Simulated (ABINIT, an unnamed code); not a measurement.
# CaO (P6_3/mmc): G0W0 with ABINIT, start to end, part 2 of 2

Aim: the G0W0 gap of CaO (P6_3/mmc) on LDA, step by step.

ABINIT 10.8.3; LDA and many-body steps on it, plane waves. Known limits of the many-body steps: not at the basis limit; coarse k mesh.

So far. Step 2 (Ground state): The gap is direct, at Γ. Step 3 (Empty states on the mesh, 3×3×2 mesh, 52 bands): On this mesh the gap is 3.023 eV.

### 4. Screening, 3×3×2 mesh, 48 bands, screening to 98 eV

The RPA dielectric matrix is built and inverted for each q.

This step: RPA screening on LDA, plane waves, norm-conserving pseudopotentials.

run.abi

```
acell 3*1.0 Angstrom
rprim 
  3.991975824494 -0.000000000024 0.000000000000
  -1.995987912227 3.457152475317 0.000000000000
  0.000000000000 0.000000000000 4.784840010000
ntypat 2
znucl 20 8
natom 4
typat 1 1 2 2
xred 
  0.333333333333 0.666666666667 0.750000000000
  0.666666666667 0.333333333333 0.250000000000
  0.333333333333 0.666666666667 0.250000000000
  0.666666666667 0.333333333333 0.750000000000
pp_dirpath "pseudos"
pseudos "Ca.upf, O.upf"
ecut 36
ngkpt 3 3 2
nshiftk 1
shiftk 0 0 0
kptopt 1
chksymbreak 0
istwfk *1
occopt 1
irdwfk 1
optdriver 3
nband 48
ecuteps 3.6
inclvkb 2
awtr 1
symchi 1
indata_prefix "in"
outdata_prefix "out"
tmpdata_prefix "tmp"
```

The run is started by

```sh
$ OMP_NUM_THREADS=1 mpirun -n 4 abinit run.abi > log
```

Numbers of over 12 decimals in the logs are rounded to 6 here.

Log:

```text
.Version 10.8.3 of ABINIT. v10.8.2 released Aug 2026.

 Symmetries : space group P6_3/m m c (#194); Bravais hP (primitive hexag.)
[... echo of the input left out ...]
== DATASET  1 ==================================================================
-   mpi_nproc: 4, omp_nthreads: 1 (-1 if OMP is not activated)

--- !DatasetInfo
iteration_state: {dtset: 1, }
dimensions: {natom: 4, nkpt: 6, mband: 48, nsppol: 1, nspinor: 1, nspden: 1, mpw: 4632, }
cutoff_energies: {ecut:  36.0, pawecutdg:  -1.0, }
electrons: {nelect:   3.20000000E+01, charge:   0.00000000E+00, occopt:   1.00000000E+00, tsmear:   1.00000000E-02, }

 SCREENING: Calculation of the susceptibility and dielectric matrices

 Based on a program developped by R.W. Godby, V. Olevano, G. Onida, and L. Reining.
 Incorporated in ABINIT by V. Olevano, G.-M. Rignanese, and M. Torrent.
.Using double precision arithmetic ; gwpc =  8

[... cell and pseudopotentials left out ...]
--------------------------------------------------------------------------------

 ==== K-mesh for the wavefunctions ====
 Number of points in the irreducible wedge :     6
[... list of points left out ...]
 Together with 24 symmetry operations and time-reversal symmetry
 yields    18 points in the full Brillouin Zone.

 ==== Q-mesh for the screening function ====
 Number of points in the irreducible wedge :     6
[... list of points left out ...]
 Together with 24 symmetry operations and time-reversal symmetry
 yields    18 points in the full Brillouin Zone.

 setmesh: FFT mesh size selected  =    24x   24x   36
          total number of points  =        20736

 vcoul_init : cutoff-mode = AUXILIARY_FUNCTION
 q-points for optical limit:   1
     1)      0.000010    0.000020    0.000030

- screening: taking advantage of time-reversal symmetry
- Maximum band index for partially occupied states nbvw = 16
- Remaining bands to be divided among processors   nbcw = 32
- Number of bands treated by each node ~8

 Number of electrons calculated from density =   32.0000; Expected =   32.0000
 average of density, n =  0.071809
 r_s =    1.4925
 omega_plasma =   25.8491 [eV]

 calculating chi0 at frequencies [eV] :
  1    0.000000E+00    0.000000E+00
  2    0.000000E+00    2.584910E+01

--------------------------------------------------------------------------------
  q-point number  1        q = ( 0.000000, 0.000000, 0.000000) [r.l.u.]
--------------------------------------------------------------------------------
[... chi0 elements left out ...]
 For q-point:  0.000010 0.000020 0.000030
  dielectric constant =   3.4442
  dielectric constant without local fields =   3.8123

  Average fulfillment of the sum rule on Im[epsilon] for q-point    1 :     35.88  [%]
[... wings left out ...]
  q-point number  2        q = ( 0.333333, 0.000000, 0.000000) [r.l.u.]
--------------------------------------------------------------------------------
[... chi0 elements left out ...]
  Average fulfillment of the sum rule on Im[epsilon] for q-point    2 :     47.79  [%]

 [... 4 further q-points ...]
```

Numbers from this step:

- ε∞ with local fields, on this mesh, along the program's q direction: 3.444
- the same without local fields: 3.812
- plasma frequency: 25.85 eV
- plane waves in the screening matrix: 157

Local fields lower ε∞ by 10 %. On a Γ-centred mesh this coarse the value itself is usually too large, while a short band sum pulls it down.

### 5. Self-energy, 3×3×2 mesh, 48 bands, screening to 98 eV

The self-energy is evaluated for the states that the input lists, and the levels follow from it, in one-shot runs by the linearised quasiparticle equation.

This step: G0W0 on LDA, plane waves, norm-conserving pseudopotentials.

run.abi, as its differences from that of step 4:

```diff
@@ -25,8 +25,15 @@
 irdwfk 1
-optdriver 3
+optdriver 4
 nband 48
+gwcalctyp 0
+ecutsigx 36
+symsigma 1
+nkptgw 1
+kptgw 
+  0.0000000000 0.0000000000 0.0000000000
+bdgw 
+  15 19
 ecuteps 3.6
-inclvkb 2
-awtr 1
-symchi 1
+irdscr 1
+ppmodel 1
 indata_prefix "in"
```

Log:

```text
.Version 10.8.3 of ABINIT. v10.8.2 released Aug 2026.

 Symmetries : space group P6_3/m m c (#194); Bravais hP (primitive hexag.)
[... echo of the input left out ...]
== DATASET  1 ==================================================================
-   mpi_nproc: 4, omp_nthreads: 1 (-1 if OMP is not activated)

--- !DatasetInfo
iteration_state: {dtset: 1, }
dimensions: {natom: 4, nkpt: 6, mband: 48, nsppol: 1, nspinor: 1, nspden: 1, mpw: 4632, }
cutoff_energies: {ecut:  36.0, pawecutdg:  -1.0, }
electrons: {nelect:   3.20000000E+01, charge:   0.00000000E+00, occopt:   1.00000000E+00, tsmear:   1.00000000E-02, }

 SIGMA: Calculation of the GW corrections

 Based on a program developped by R.W. Godby, V. Olevano, G. Onida, and L. Reining.
 Incorporated in ABINIT by V. Olevano, G.-M. Rignanese, and M. Torrent.
.Using double precision arithmetic ; gwpc =  8

[... cell and pseudopotentials left out ...]
--------------------------------------------------------------------------------

 ==== K-mesh for the wavefunctions ====
 Number of points in the irreducible wedge :     6
[... list of points left out ...]
 Together with 24 symmetry operations and time-reversal symmetry
 yields    18 points in the full Brillouin Zone.

 ==== Q-mesh for screening function ====
 Number of points in the irreducible wedge :     6
[... list of points left out ...]
 Together with 24 symmetry operations and time-reversal symmetry
 yields    18 points in the full Brillouin Zone.

 vcoul_init : cutoff-mode = AUXILIARY_FUNCTION
 q-points for optical limit:   1
     1)      0.000010    0.000020    0.000030
 setmesh: FFT mesh size selected  =    36x   36x   50
          total number of points  =        64800

 Number of electrons calculated from density =   32.0000; Expected =   32.0000
 average of density, n =  0.071809
 r_s =    1.4925
 omega_plasma =   25.8491 [eV]

 === KS Band Gaps ===
  >>>> For spin  1
   Minimum direct gap =   3.0226 [eV], located at k-point      :   0.0000  0.0000  0.0000
   Fundamental gap    =   3.0226 [eV], Top of valence bands at :   0.0000  0.0000  0.0000
                                       Bottom of conduction at :   0.0000  0.0000  0.0000
 SIGMA fundamental parameters:
 PLASMON POLE MODEL  1
 number of plane-waves for SigmaX                 4603
 number of plane-waves for SigmaC and W            157
 number of plane-waves for wavefunctions          4603
 number of bands                                    48
 number of independent spin polarizations            1
 number of spinorial components                      1
 number of k-points in IBZ                           6
 number of q-points in IBZ                           6
 number of symmetry operations                      24
 number of k-points in BZ                           18
 number of q-points in BZ                           18
 number of frequencies for dSigma/dE                 9
 frequency step for dSigma/dE [eV]                0.25
 number of omega for Sigma on real axis              0
 max omega for Sigma on real axis  [eV]           0.00
 zcut for avoiding poles [eV]                     0.10

 EPSILON^-1 parameters (SCR file):
 dimension of the eps^-1 matrix on file            157
 dimension of the eps^-1 matrix used               157
 number of plane-waves for wavefunctions          4603
 number of bands                                    48
 number of q-points in IBZ                           6
 number of frequencies                               2
 number of real frequencies                          1
 number of imag frequencies                          1

 matrix elements of self-energy operator (all in [eV])

 Perturbative Calculation

--- !SelfEnergy_ee
iteration_state: {dtset: 1, }
kpoint     : [   0.000,    0.000,    0.000, ]
spin       : 1
KS_gap     :    3.023
QP_gap     :    4.528
Delta_QP_KS:    1.505
data: !SigmaeeData |
     Band     E0 <VxcDFT>   SigX SigC(E0)      Z dSigC/dE  Sig(E)    E-E0       E
       15   2.107 -17.717 -23.268   4.700   0.785  -0.275 -18.384  -0.668   1.439
       16   3.209 -19.263 -24.613   4.907   0.782  -0.278 -19.609  -0.346   2.863
       17   6.231  -8.815  -4.465  -2.991   0.853  -0.172  -7.656   1.159   7.390
       18   9.232 -13.968  -6.857  -3.525   0.838  -0.194 -10.964   3.004  12.237
       19   9.232 -13.968  -6.857  -3.525   0.838  -0.194 -10.964   3.004  12.237

== END DATASET(S) ==============================================================
================================================================================

 -outvars: echo values of variables after computation  --------
           etotal      0.0000000000E+00
            nband          48
             nkpt           6
          spgroup         194
 [... the other variables as echoed above ...]

 Calculation completed.
```

Numbers from this step:

```yaml
g0w0_gap_on_the_points_computed: 4.527 eV
starting_gap_on_the_mesh: 3.023 eV
k_of_the_valence_top: 0, 0, 0
k_of_the_conduction_bottom: 0, 0, 0
z_at_the_valence_top: 0.782
z_at_the_conduction_bottom: 0.853
least_direct_g0w0_gap_on_the_computed_points: 4.527 eV
```

The gap on the mesh goes from 3.02 eV to 4.53 eV, a correction of +1.50 eV.

Limits: finite bands, cutoff and mesh; coarse k mesh. v1 is the top filled band, c1 the lowest empty one. The levels before and after the correction (eV, zero at the valence-band top of each column):

```csv
,conduction bottom,valence top
Kohn-Sham,3.02,0.00
G0W0,4.53,0.00
```

```csv
,level,energy (eV)
Kohn-Sham,Γ v2,-1.102
Kohn-Sham,Γ v1,0.000
Kohn-Sham,Γ c1,3.023
Kohn-Sham,Γ c2-c3,6.024
G0W0,Γ v2,-1.424
G0W0,Γ v1,0.000
G0W0,Γ c1,4.527
G0W0,Γ c2-c3,9.374
```

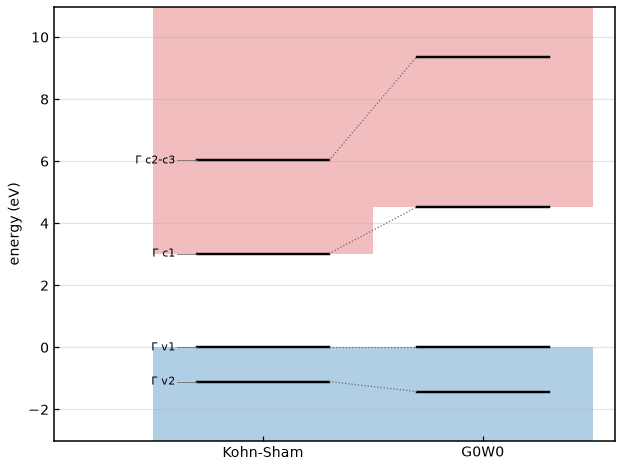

Levels before and after the correction. Shaded: valence and conduction bands.

### 7. What came out

| Property | Result |
| --- | --- |
| LDA gap | 3.02 eV, direct |
| G0W0 gap on the mesh | 4.53 eV |
| GW settings | 3×3×2 mesh, 48 bands, screening to 98 eV, Godby-Needs plasmon pole |
| known limits | not at the basis limit; coarse k mesh |

G0W0 moves the gap on the mesh from 3.02 eV to 4.53 eV (+1.50 eV), with Z of 0.78 and 0.85 at the edges. Local fields lower the RPA ε∞ on this mesh from 3.81 to 3.44; a Γ-centred mesh this coarse tends to raise both, most where the direct gap is narrow, while a short band sum lowers them. Only 1 of the mesh's irreducible points was corrected, so a valley elsewhere could overtake. The dearest step here is «ground state». Bands and cutoff are finite, so the gap is not at the basis limit. The miss can reach some tenths of an eV and take either sign; the mesh is an error of its own. In the G0W0 run levels were corrected at 1 k point alone, so a gap called «on the mesh» is the least over those, and an edge elsewhere would be missed. The 3×3×2 mesh is coarse for this cell, which bears on the long-range parts of exchange and screening.

[Paths, hosts, dates, memory and timing lines, banners, echoed tables and standing remarks are left out of the program output.]

[Logs are printed without paths, hosts, clocks, repeated set-up lines and the standing remarks that a program may print on its own settings, such as how far it seeks lower states.]

[Runs of the session that timed out or met a known fault of the program may be left out.]

[Hosts, paths, dates, database ids (printed as entryN), source tags and the programs' standing remarks are cut or masked in the printed files.]

[G0W0 gaps are taken among the corrected bands and points alone; a level outside them can change the order at an edge.]

[Where the unnamed code stands beside ABINIT at settings called matched, ABINIT's density can come from a denser mesh and the files from another edition; pairs whose starting gaps differed by over 0.03 eV were left out, so agreement reads better than it is.]
